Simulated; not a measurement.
# K 4s states at the surface of K

A free-standing slab of K with (211) faces, 8 atomic layers thick. A PBEsol calculation by the program (a plane-wave cutoff of 420 eV and 14 × 14 × 1 k-points). Curves are smoothed (Gaussian, σ = 0.15 eV).

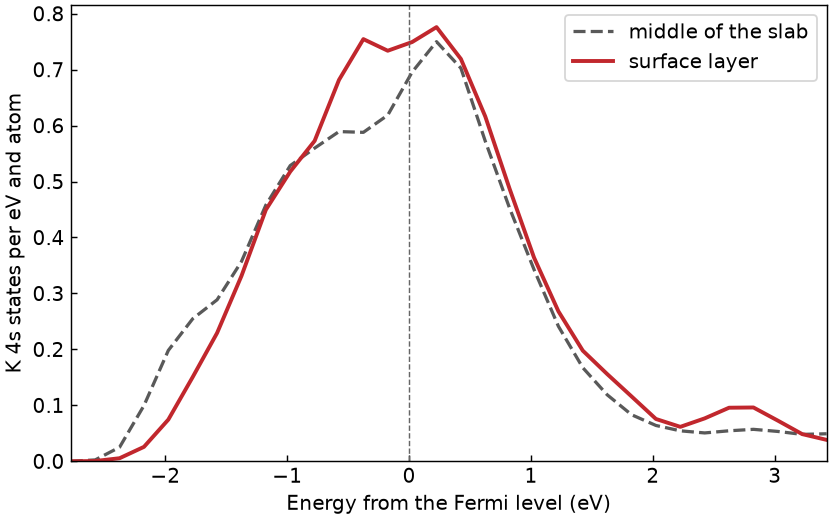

In the range drawn the filled K 4s states of a surface atom lie at −0.74 eV on average, those of an atom in the middle of the slab at −0.88 eV. At the Fermi level the two are alike to within a tenth.

So thin a slab has no true bulk in its middle.

The run (SCF, states at listed k-points, fields at the nuclei and DOS, PBEsol, K, 8 atoms, k-mesh 14×14×1, cutoff 420 eV) took 76 s on 4 threads of Intel Xeon Platinum 8488C (Sapphire Rapids), shared host.
